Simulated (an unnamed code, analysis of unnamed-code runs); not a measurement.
## Sr_Al in SrAl2S4 (Cccm), charge −1

One charge state (−1) of a antisite in SrAl2S4 (Cccm), run in a cell of 56 host atoms with 1 Al taken out and 1 Sr put in.

Method: plane-wave PAW DFT, PBEsol; relaxation and single points of a defect supercell at fixed charge in a uniform background, in the unnamed code.

### 1. The starting structure

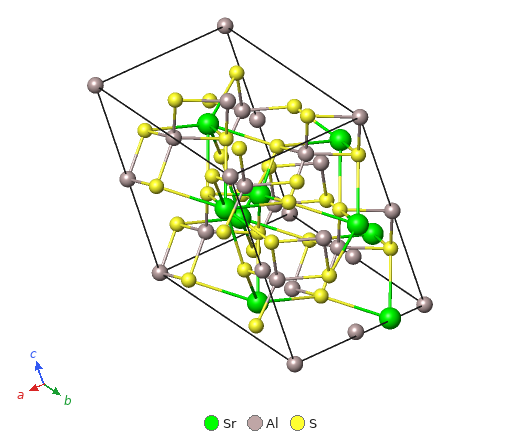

The starting structure, seen slightly off an axis (strontium green, aluminium light grey, sulfur yellow). Bonds to atoms that aren't drawn are left out. Some periodic images of atoms are drawn too.

The cell holds 56 atoms: 9 Sr, 15 Al and 32 S. Cell: a = 14.695 Å, b = 11.978 Å, c = 11.937 Å, α = 75.8°, β = 52.2°, γ = 52.0°. It derives from SrAl2S4 (space group Cccm). Nearest the centre at fractional (0.619, 0.381, 0.620): Sr12 at 0.00 Å, S31 at 2.25 Å, S54 at 2.27 Å, S48 at 2.27 Å, S28 at 2.29 Å, Al14 at 2.95 Å, Al15 at 2.98 Å, S26 at 3.71 Å. The cell carries charge −1.

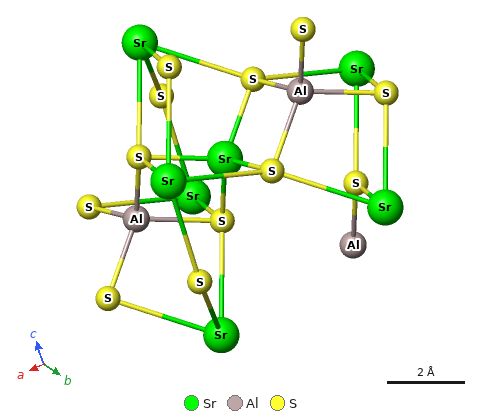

The atoms within 5 Å of the centre.

Screening for the image-charge correction: ε∞ = (5.15, 4.65, 4.64), ε0 = (9.32, 8.46, 7.92), from a response run on this crystal (DFPT, PBEsol) at that run's own cell.

The cell's shortest repeat is 11.8 Å.

### 2. Geometry, PBEsol

Random displacements of about 0.05 Å break the site symmetry at the start, so that the relaxation can reach a distorted minimum if there is one. Forces are taken at the zone centre alone. The cell holds 1 electron more than the neutral one, with a uniform background that keeps it neutral on the whole.

Contents of qm1.relax_smeared/input.yaml:

```yaml
crystal:
  lattice:
    - [0.0, 10.36681709, 10.41477452]
    - [5.91708563, 0.0, 10.41477452]
    - [5.91708563, 10.36681709, 0.0]
  atoms:
    - { symbol: Sr, position: [0.375, 0.875, 0.125] }
    - { symbol: Sr, position: [0.375, 0.875, 0.625] }
    - { symbol: Sr, position: [0.875, 0.375, 0.125] }
    - { symbol: Sr, position: [0.875, 0.375, 0.625] }
    - { symbol: Sr, position: [0.125, 0.625, 0.375] }
    - { symbol: Sr, position: [0.125, 0.625, 0.875] }
    - { symbol: Sr, position: [0.625, 0.125, 0.375] }
    - { symbol: Sr, position: [0.625, 0.125, 0.875] }
    - { symbol: Al, position: [0.11860939, 0.88139061, 0.11981368] }
    - { symbol: Al, position: [0.11860939, 0.88139061, 0.61981368] }
    - { symbol: Al, position: [0.61860939, 0.38139061, 0.11981368] }
    - { symbol: Sr, position: [0.61860939, 0.38139061, 0.61981368] }
    - { symbol: Al, position: [0.38139061, 0.61860939, 0.38018632] }
    - { symbol: Al, position: [0.38139061, 0.61860939, 0.88018632] }
    - { symbol: Al, position: [0.88139061, 0.11860939, 0.38018632] }
    - { symbol: Al, position: [0.88139061, 0.11860939, 0.88018632] }
    - { symbol: Al, position: [0.36981368, 0.13018632, 0.36860939] }
    - { symbol: Al, position: [0.36981368, 0.13018632, 0.86860939] }
    - { symbol: Al, position: [0.86981368, 0.63018632, 0.36860939] }
    - { symbol: Al, position: [0.86981368, 0.63018632, 0.86860939] }
    - { symbol: Al, position: [0.13018632, 0.36981368, 0.13139061] }
    - { symbol: Al, position: [0.13018632, 0.36981368, 0.63139061] }
    - { symbol: Al, position: [0.63018632, 0.86981368, 0.13139061] }
    - { symbol: Al, position: [0.63018632, 0.86981368, 0.63139061] }
    - { symbol: S, position: [0.32363615, 0.67636385, 0.09106717] }
    - { symbol: S, position: [0.32363615, 0.67636385, 0.59106717] }
    - { symbol: S, position: [0.82363615, 0.17636385, 0.09106717] }
    - { symbol: S, position: [0.82363615, 0.17636385, 0.59106717] }
    - { symbol: S, position: [0.17636385, 0.82363615, 0.40893283] }
    - { symbol: S, position: [0.17636385, 0.82363615, 0.90893283] }
    - { symbol: S, position: [0.67636385, 0.32363615, 0.40893283] }
    - { symbol: S, position: [0.67636385, 0.32363615, 0.90893283] }
    - { symbol: S, position: [0.34106717, 0.15893283, 0.07363615] }
    - { symbol: S, position: [0.34106717, 0.15893283, 0.57363615] }
    - { symbol: S, position: [0.84106717, 0.65893283, 0.07363615] }
    - { symbol: S, position: [0.84106717, 0.65893283, 0.57363615] }
    - { symbol: S, position: [0.15893283, 0.34106717, 0.42636385] }
    - { symbol: S, position: [0.15893283, 0.34106717, 0.92636385] }
    - { symbol: S, position: [0.65893283, 0.84106717, 0.42636385] }
    - { symbol: S, position: [0.65893283, 0.84106717, 0.92636385] }
    - { symbol: S, position: [0.41743096, 0.91743096, 0.33256904] }
    - { symbol: S, position: [0.41743096, 0.91743096, 0.83256904] }
    - { symbol: S, position: [0.91743096, 0.41743096, 0.33256904] }
    - { symbol: S, position: [0.91743096, 0.41743096, 0.83256904] }
    - { symbol: S, position: [0.08256904, 0.08256904, 0.16743096] }
    - { symbol: S, position: [0.08256904, 0.08256904, 0.66743096] }
    - { symbol: S, position: [0.58256904, 0.58256904, 0.16743096] }
    - { symbol: S, position: [0.58256904, 0.58256904, 0.66743096] }
    - { symbol: S, position: [0.08256904, 0.58256904, 0.16743096] }
    - { symbol: S, position: [0.08256904, 0.58256904, 0.66743096] }
    - { symbol: S, position: [0.58256904, 0.08256904, 0.16743096] }
    - { symbol: S, position: [0.58256904, 0.08256904, 0.66743096] }
    - { symbol: S, position: [0.41743096, 0.41743096, 0.33256904] }
    - { symbol: S, position: [0.41743096, 0.41743096, 0.83256904] }
    - { symbol: S, position: [0.91743096, 0.91743096, 0.33256904] }
    - { symbol: S, position: [0.91743096, 0.91743096, 0.83256904] }
  host:
    repeats: [1, 1, 1]
    atoms:
      - { symbol: Sr, position: [0.375, 0.875, 0.125] }
      - { symbol: Sr, position: [0.375, 0.875, 0.625] }
      # ... 54 more atoms of the perfect host
total_charge: -1
basis:
  ecutwfc: 420
  xc_grid: 2
hamiltonian:
  xc: pbesol
kpoints:
  mp_grid: { grid: [1, 1, 1] }
scf:
  occupations: { method: fermi_dirac, width: 0.01 }
  max_iter: 60
output:
  forces: true
  charged_corrections:
    epsilon: [5.15, 4.65, 4.64]
    static_epsilon: [9.32, 8.46, 7.92]
    defect_position: [0.618609, 0.381391, 0.619814]
relax:
  f_tol: 0.01
  max_steps: 80
  random_displacement: { amplitude: 0.05, seed: 6391 }
checkpoint:
  write: "../qm1.relax_smeared.run"
  compress: false
  write_wavefunctions: true
  write_every: 100000
```

Started as:

```bash
> dft run input.yaml --threads 4 --pin off --max-ram 7536MiB --backend cpu --events-out ev --progress --plain --runs-dir out
```

Numbers of over 12 decimals in the logs are rounded to 6 here.

Output:

```text
[... repeated set-up lines and file paths are left out, and long positions are rounded to six places ...]
Engine: dft, aarch64-unknown-linux-gnu
Pseudopotentials: kind: paw
Pseudopotential: Sr, paw, valence charge 10, recommended cutoff 420 eV (normal), Sr.paw
Pseudopotential: Al, paw, valence charge 3, recommended cutoff 420 eV (normal), Al.paw
Pseudopotential: S, paw, valence charge 6, recommended cutoff 420 eV (normal), S.paw
Functional definition: PBEsol
  exchange = pbesol_x
  correlation = pbesol_c
Crystal: 56 atoms, lattice volume = 1277.713 Å³
Basis set: ecut = 420 eV, 24919 PW (Γ), exchange–correlation on 200×162×160 points (8 copies of the dense FFT grid, shifted against one another)
Bands: 220, of which v1, the nominal top of the filled ones, is band 164 counted from 1 (163 counted from 0)
Symmetry: 1 space group operations
k-points: 1
Non-local potential: Sr, projectors of the file, l = 0: 3, l = 1: 2, l = 2: 2
Non-local potential: Al, projectors of the file, l = 0: 2, l = 1: 2, l = 2: 1
Non-local potential: S, projectors of the file, l = 0: 2, l = 1: 2, l = 2: 2
PAW form: soft (Blöchl's): semilocal exchange-correlation on the pseudo side does not see the compensation charge
PAW frozen core: Sr, regenerated for the run's functional, and the local potential with it (the file was generated under x = pbe(κ = 0.804, μ = 0.219515), c = pbe(β = 0.066725))
PAW frozen core: Al, regenerated for the run's functional, and the local potential with it (the file was generated under x = pbe(κ = 0.804, μ = 0.219515), c = pbe(β = 0.066725))
PAW frozen core: S, regenerated for the run's functional, and the local potential with it (the file was generated under x = pbe(κ = 0.804, μ = 0.219515), c = pbe(β = 0.066725))
PAW one-centre angular grid: Sr, 110 points (default); XC on 64 Gauss nodes
PAW one-centre angular grid: Al, 110 points (default); XC on 64 Gauss nodes
PAW one-centre angular grid: S, 110 points (default); XC on 64 Gauss nodes
Initial density: superposition of atomic densities (neutral atoms scaled as one to the charged cell's electrons: chi_scale 0, normalization atom), corrected by the library's trained network
Initial wavefunctions: pseudopotential atomic-orbital guess
Functional: x = pbesol(κ = 0.804, μ = 0.123457), c = pbesol(β = 0.046)
SCF iter   1: F=—  HF=-67685.282679 eV  |F-HF|=—  |Δ(HF+E_count)|=         —  Δρ=4.76e-3  dr2=4.46e-1  ethr=1.77e-3  ⟨swp⟩=9.0  Hψ=1270  notcnv=0  defer=7
preconditioner: auto → Resta (q_TF=auto, 2.175 Å⁻¹)  ε∞=3.6  [insulator: Δε(μ)=2.891 eV  Ē_g=11.395 eV  σ=0.010 eV  W_gap=1.00  n_scr=192 (ndim 8)  ℏωp=18.3 eV  f_vac=0.037  D(μ)=0.00/eV (n_scr^D=0)  ε∞_Penn≈3.6]
SCF iter   2: F=—  HF=-67685.163385 eV  |F-HF|=—  |Δ(HF+E_count)|=   1.19e-1  Δρ=1.82e-3  dr2=5.83e-2  ethr=1.36e-4  ⟨swp⟩=2.0  Hψ=338  notcnv=0  defer=52
SCF iter   3: F=—  HF=-67685.153923 eV  |F-HF|=—  |Δ(HF+E_count)|=   9.46e-3  Δρ=5.08e-4  dr2=3.73e-3  ethr=1.78e-5  ⟨swp⟩=3.0  Hψ=336  notcnv=0  defer=52
SCF iter   4: F=—  HF=-67685.154876 eV  |F-HF|=—  |Δ(HF+E_count)|=   9.53e-4  Δρ=1.08e-4  dr2=2.60e-4  ethr=1.14e-6  ⟨swp⟩=3.0  Hψ=335  notcnv=0  defer=52
SCF iter   5: F=—  HF=-67685.156311 eV  |F-HF|=—  |Δ(HF+E_count)|=   1.44e-3  Δρ=3.59e-5  dr2=3.73e-5  ethr=7.93e-8  ⟨swp⟩=2.0  Hψ=266  notcnv=0  defer=52
SCF iter   6: F=—  HF=-67685.156369 eV  |F-HF|=—  |Δ(HF+E_count)|=   5.74e-5  Δρ=1.33e-5  dr2=6.37e-6  ethr=1.14e-8  ⟨swp⟩=2.0  Hψ=278  notcnv=0  defer=52
SCF iter   7: F=-67685.156386 eV  HF=-67685.156385 eV  |F-HF|=9.50e-7  |Δ(HF+E_count)|=   1.61e-5  Δρ=5.57e-6  dr2=1.07e-6  ethr=7.62e-10  ⟨swp⟩=5.0  Hψ=707  notcnv=0
SCF 1 converged in 7 iterations: F = -67685.156386 eV  dr2 = 1.07e-6
  greatest PAW one-centre occupation: 0.989 electrons in one spin orbital (limit 2), on the Sr atom at site 11 (counted from 0), in its partial waves of l = 0
relax step   1: F+E_penalty+E_count = -67685.15638563 eV  Δ(F+E_penalty+E_count) = +0.000e0 eV  max|allowed force component| = 5.887e0 eV/Å  Δτ_max = 0.0000 Å  (7 SCF iters, dr2 threshold 2.50e-6 eV, accepted)
[... the SCF cycles and remarks between the steps are left out from here to the last step ...]
relax step   2: F+E_penalty+E_count = -67688.63389451 eV  Δ(F+E_penalty+E_count) = -3.478e0 eV  max|allowed force component| = 2.439e0 eV/Å  Δτ_max = 0.1949 Å  (5 SCF iters, dr2 threshold 1.00e-4 eV, accepted)
relax step   3: F+E_penalty+E_count = -67690.17345365 eV  Δ(F+E_penalty+E_count) = -1.540e0 eV  max|allowed force component| = 7.367e-1 eV/Å  Δτ_max = 0.1946 Å  (5 SCF iters, dr2 threshold 1.00e-4 eV, accepted)
relax step   4: F+E_penalty+E_count = -67690.61069201 eV  Δ(F+E_penalty+E_count) = -4.372e-1 eV  max|allowed force component| = 3.167e-1 eV/Å  Δτ_max = 0.1907 Å  (5 SCF iters, dr2 threshold 4.95e-5 eV, accepted)
relax step   5: F+E_penalty+E_count = -67690.74597925 eV  Δ(F+E_penalty+E_count) = -1.353e-1 eV  max|allowed force component| = 2.543e-1 eV/Å  Δτ_max = 0.2000 Å  (6 SCF iters, dr2 threshold 9.15e-6 eV, accepted)
relax step   6: F+E_penalty+E_count = -67690.75142377 eV  Δ(F+E_penalty+E_count) = -5.445e-3 eV  max|allowed force component| = 2.574e-1 eV/Å  Δτ_max = 0.2000 Å  (5 SCF iters, dr2 threshold 1.20e-5 eV, accepted)
relax step   7: F+E_penalty+E_count = -67690.78381353 eV  Δ(F+E_penalty+E_count) = -3.239e-2 eV  max|allowed force component| = 7.600e-2 eV/Å  Δτ_max = 0.0734 Å  (4 SCF iters, dr2 threshold 4.27e-5 eV, accepted)
relax step   8: F+E_penalty+E_count = -67690.78671682 eV  Δ(F+E_penalty+E_count) = -2.903e-3 eV  max|allowed force component| = 3.631e-2 eV/Å  Δτ_max = 0.0247 Å  (6 SCF iters, dr2 threshold 5.04e-7 eV, accepted)
relax step   9: F+E_penalty+E_count = -67690.78771271 eV  Δ(F+E_penalty+E_count) = -9.959e-4 eV  max|allowed force component| = 8.694e-3 eV/Å  Δτ_max = 0.0123 Å  (6 SCF iters, dr2 threshold 1.15e-7 eV, accepted)
iter 1 solved again at ethr=1.04e-11 eV; its pass at ethr=3.10e-3 eV (dr2=3.40e-8 eV) is discarded
SCF iter   1: F=—  HF=-67690.787708 eV  |F-HF|=—  |Δ(HF+E_count)|=         —  Δρ=1.06e-6  dr2=3.39e-8  ethr=1.04e-11  ⟨swp⟩=1.0  Hψ=610  notcnv=0  defer=52
SCF iter   2: F=-67690.787713 eV  HF=-67690.787713 eV  |F-HF|=2.88e-8  |Δ(HF+E_count)|=   5.03e-6  Δρ=5.44e-7  dr2=1.01e-8  ethr=1.03e-11  ⟨swp⟩=4.0  Hψ=623  notcnv=0
SCF 10 converged in 2 iterations: F = -67690.787713 eV  dr2 = 1.01e-8
relax step  10: F+E_penalty+E_count = -67690.78771273 eV  Δ(F+E_penalty+E_count) = -1.516e-8 eV  max|allowed force component| = 8.685e-3 eV/Å  Δτ_max = 0.0000 Å  (2 SCF iters, accepted)
NSCF: frozen V_eff on 1 k-points
the band table was solved once a step of the walk had ended and its energy, with any forces and stress, was formed, with the checks that follow a solve (1067 applications of the Hamiltonian). They found nothing against the state; [...]
SCF converged after 2 iterations
Free energy (F): -67690.787713 eV
Harris-Foulkes:  -67690.787713 eV  (|F-HF|=2.88e-8)
Internal energy: -67690.787713 eV  (E = F + TS)
E sigma→0 (E₀):  -67690.787713 eV
Fermi energy:    6.672917 eV
--- Per-component energies (eV) ---
  E_band       = -1029.750024
  E_kinetic    = 6032.483367
  E_local      = -10928.563089  (includes V_loc(G=0)·N_el)
  E_nonlocal   = 2899.003890
  E_hartree    = 3146.818708
  E_xc         = -5249.006115
  E_vxc        = -4735.189161  (∫ρ·V_xc dr)
  E_paw        = -49318.377001  (= ΣΔE_a)
  E_vpaw       = -591.122880  (= ΣTr[D̂ρ^β])
  E_aug_tail   = 0.000000  (compensation charges beyond the density's cutoff)
  E_ewald      = -14276.626063
  E_core_change = 3.478590  (= ΣΔE_core)
  E_smearing   = -0.000000  (= −TS)
  E_closure    = 0.000000  (closes the sum)
  E_deformation_potential = -12.514571  (in the stress; not in F)
  Σ components = -67690.787713   (vs F -67690.787713, Δ=0.00e0)
--- Forces (eV/Å), atoms counted from 1 ---
  atom   1  Sr    -0.00112743     0.00192313     0.00029107
  atom   2  Sr    -0.00360744     0.00360270    -0.00509252
  [... 1 atom left out ...]
  atom   4  Sr     0.00170633    -0.00203046     0.00174553
  [... 3 atoms left out ...]
  atom   8  Sr     0.00146098    -0.00150569    -0.00276426
  [... 3 atoms left out ...]
  atom  12  Sr    -0.00564423    -0.00838942    -0.00131462
  [... 1 atom left out ...]
  atom  14  Al     0.00645565    -0.00153416     0.00003200
  atom  15  Al     0.00479190    -0.00111151    -0.00037910
  [... 10 atoms left out ...]
  atom  26  S      0.00312738    -0.00099290     0.00043889
  [... 1 atom left out ...]
  atom  28  S     -0.00051520     0.00348096    -0.00026278
  [... 2 atoms left out ...]
  atom  31  S      0.00374505     0.00868421     0.00019955
  [... 16 atoms left out ...]
  atom  48  S      0.00044968     0.00265926     0.00173682
  [... 5 atoms left out ...]
  atom  54  S      0.00088526     0.00362448    -0.00063034
  [... 2 atoms left out ...]
  max |Σ_I F_I| component: 3.71e-5 eV/Å
--- Charged-cell corrections in eV (Makov–Payne, q = -1.000 e, ε = [9.320, 8.460, 7.920]) ---
  F (periodic)     = -67690.787713  (uncorrected; the corrections below are reported, never added to it)
  E_corr1          = +0.223219  (monopole, q²α_M/2ε̄L, of the cell on which ε is isotropic)
  F Makov-Payne    = -67690.564494  (F + E_corr1; no measured alignment; for a localised charge, not one spread in a band: unchecked)
  no potential alignment in this run, which stands beside a crystal: run the host's input off dft write-host-input, and read the two finished runs by dft place-levels (neither reads a slab, a wire or a sheet, whose cell leaves a vacuum)
--- Band table (eV) ---
  k-point 0: bands = ["-28.9507", "-28.9497", "-28.9129", "-28.9125", [... 212 left out ...] "10.8342", "10.8970", "10.9112", "10.9314"]
--- Relaxed structure (10 steps of the walk, 10 accepted, 0 SCFs on fresh bases) ---
  F+E_penalty+E_count = -67690.78771273 eV   max|allowed force component| = 8.685e-3 eV/Å
  atoms:
    - { symbol: Sr, position: [0.378431, 0.873905, 0.123932] }
    - { symbol: Sr, position: [0.366827, 0.881738, 0.640833] }
    [... 1 atom left out ...]
    - { symbol: Sr, position: [0.865684, 0.376437, 0.625566] }
    [... 3 atoms left out ...]
    - { symbol: Sr, position: [0.622915, 0.133717, 0.868247] }
    [... 3 atoms left out ...]
    - { symbol: Sr, position: [0.576924, 0.422680, 0.602216] }
    [... 1 atom left out ...]
    - { symbol: Al, position: [0.379709, 0.619605, 0.897097] }
    - { symbol: Al, position: [0.886647, 0.112676, 0.380507] }
    [... 10 atoms left out ...]
    - { symbol: S, position: [0.327865, 0.671498, 0.590727] }
    [... 1 atom left out ...]
    - { symbol: S, position: [0.827548, 0.171840, 0.588212] }
    [... 2 atoms left out ...]
    - { symbol: S, position: [0.717416, 0.281896, 0.347178] }
    [... 16 atoms left out ...]
    - { symbol: S, position: [0.566473, 0.615803, 0.702052] }
    [... 5 atoms left out ...]
    - { symbol: S, position: [0.383685, 0.432832, 0.884605] }
    [... 2 atoms left out ...]
```

Elapsed: 54 s, on 4 threads of Arm Neoverse V1, shared host; peak memory 1.3 GiB; 3.4 min of CPU time.

The steps of the relaxation:

```tsv
step	energy less that of the first step (eV)	largest force component (eV/Å)
1	0.0000	5.8872
2	-3.4775	2.4392
3	-5.0171	0.7367
4	-5.4543	0.3167
5	-5.5896	0.2543
6	-5.5950	0.2574
7	-5.6274	0.0760
8	-5.6303	0.0363
9	-5.6313	0.0087
10	-5.6313	0.0087
```

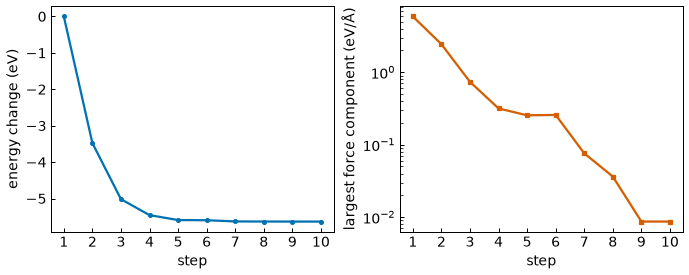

Energy and largest force along the relaxation.

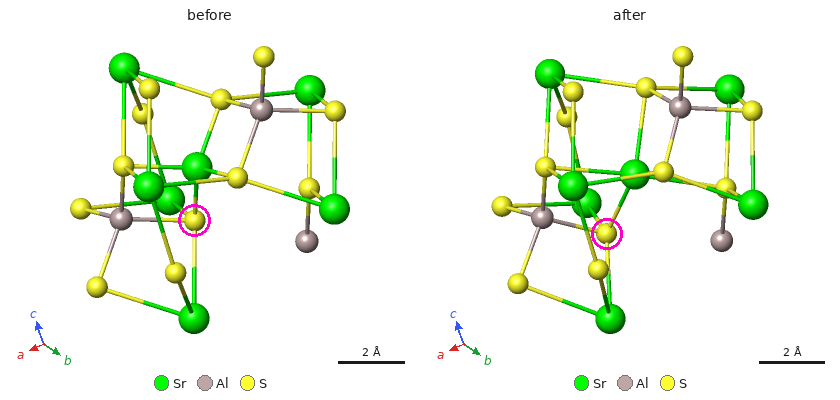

Before and after: the atoms that start within 5 Å of the centre. S31, which moves most, is ringed if it is among them.

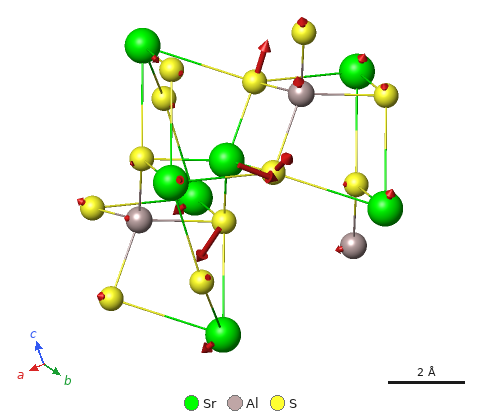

Displacements in the relaxation from the typed sites near the centre, exaggerated, the mean shift taken out; the longest in the cell stands for 0.65 Å.

The atoms that moved most (Å, from the sites as typed, ahead of the random displacement, the mean shift of all atoms taken out):

```tsv
atom	dx	dy	dz	length
S31	-0.611	-0.215	0.000	0.648
Sr12	0.141	-0.615	0.003	0.631
S48	0.403	0.191	0.185	0.483
S54	0.400	0.189	-0.184	0.479
S27	-0.271	-0.082	0.000	0.283
Sr3	-0.215	-0.004	0.006	0.215
Sr7	-0.215	-0.004	-0.007	0.215
Al16	-0.115	-0.167	0.000	0.203
```

The largest force component ends at 0.0087 eV/Å, within the tolerance of 0.01 eV/Å. The energy fell by 5.63 eV, counted from the randomly displaced start.

Neighbours of Sr12 at the end:

```tsv
atom	distance (Å)
S31	2.626
S48	2.736
S54	2.736
S28	2.911
S26	3.044
Al14	3.081
Al15	3.276
S43	3.859
S52	3.864
```

[end of part 1 of 2]

[Logs are printed without paths, hosts, clocks, repeated set-up lines and the standing remarks that a program may print on its own settings, such as how far it seeks lower states.]

[Hosts, paths, dates, database ids (printed as entryN), source tags and the programs' standing remarks are cut or masked in the printed files.]

[A defect's name tells the site on which it was built; relaxed atoms can leave that site.]

[For some hosts the program warned that the k-mesh of the response run may be too coarse for force constants and the static dielectric constant; such warnings are not shown here.]
